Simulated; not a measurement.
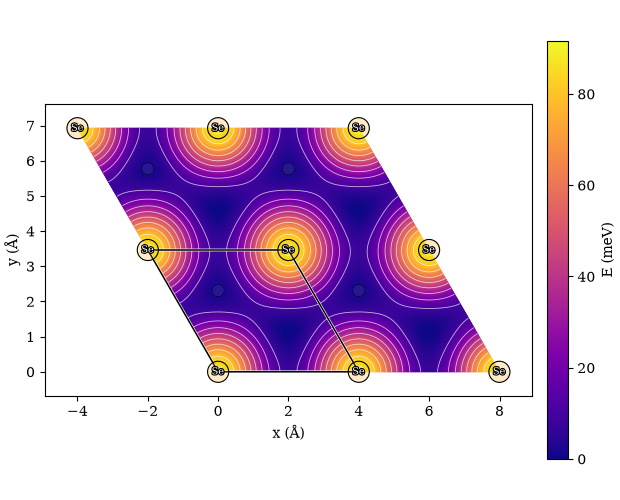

N₂ on a ZnSe(111) slab cut from the F-43m phase, its upper half relaxed before the scan (4 atoms of substrate and one adsorbate in a 1 × 1 cell). N2 is moved over the surface cell at a fixed height above a rigid substrate; the origin of the map has the adsorbate above Se3; the height is held at 3.20 Å. Places are given modulo a cell vector. The map is drawn in real space over the plane of the surface. The grid has 6 × 6 points; 10 points were computed and 26 follow by symmetry. Energies: meV, counted from the lowest grid point. With one adsorbate in each 1 × 1 cell, its nearest image is 4.0 Å away, so neighbouring adsorbates interact. At a fixed height the lowest place need not be the adsorption site. Level of theory: DFT PBE+D3(BJ), scalar-relativistic, plane waves, PAW. Settings: cutoff 420 eV, k-mesh 9×9×1, gaussian smearing 0.05 eV, no spin polarisation.

In the figure: a smooth colour map with a few white contour lines, labelled circles for the atoms of the top layer and small ones for the second layer, the outline of one cell of the 2 × 2 shown. Between grid points the surface is interpolated.

The lowest grid point is at a threefold hollow, (4/6, 2/6) of the cell vectors. There is a further well near a threefold hollow over a second-layer Zn atom, (2/6, 4/6) of the cell vectors (1.2 meV above the lowest at that grid point). The highest grid point, the top site over a surface Se atom, (0/6, 0/6) of the cell vectors, lies 92 meV above the lowest. On the interpolated surface the easiest way out of the lowest well to the well at a threefold hollow over a second-layer Zn atom, (2/6, 4/6) of the cell vectors passes a barrier of about 7.5 meV.

The scan is repeated with another setting: the height is held at 2.70 Å; all else is set up alike.

**What does this change do to the map?**

The lowest place stays at a threefold hollow, (4/6, 2/6) of the cell vectors. The span from the lowest to the highest grid point grows from 92 to 424 meV. The easiest pass out of the lowest well goes from about 7.5 to about 33 meV on the interpolated surfaces. Higher wells of the new map: a threefold hollow over a second-layer Zn atom, (2/6, 4/6) of the cell vectors, 12 meV up (that grid point lay 1.2 meV up before).

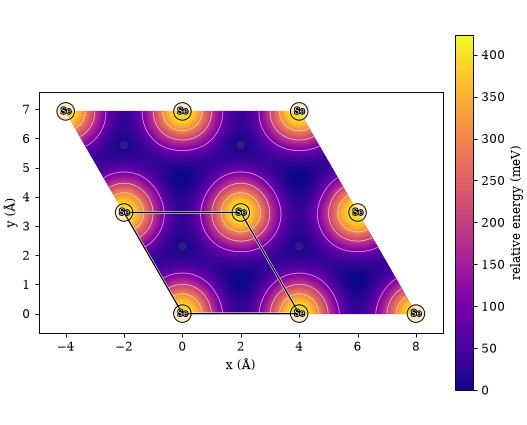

The map after the change, on a colour scale of its own. In the figure: a smooth colour map with a few white contour lines, labelled circles for the atoms of the top layer and small ones for the second layer, the outline of one cell of the 2 × 2 shown. Between grid points the surface is interpolated.

PAW datasets: the set soft_1.

Time and hardware: of two timed runs behind this (inputs of 6 atoms), the shorter needed 3.2 min of wall time and the longer 3.3 min, on one thread of Intel Xeon 6975P-C (Granite Rapids). Launch command: `dft run input.yaml --threads 1 --pin off --max-ram 3072MiB --backend cpu --events-out ev --progress --plain --runs-dir out`. The hosts were shared, and the program was a development build.
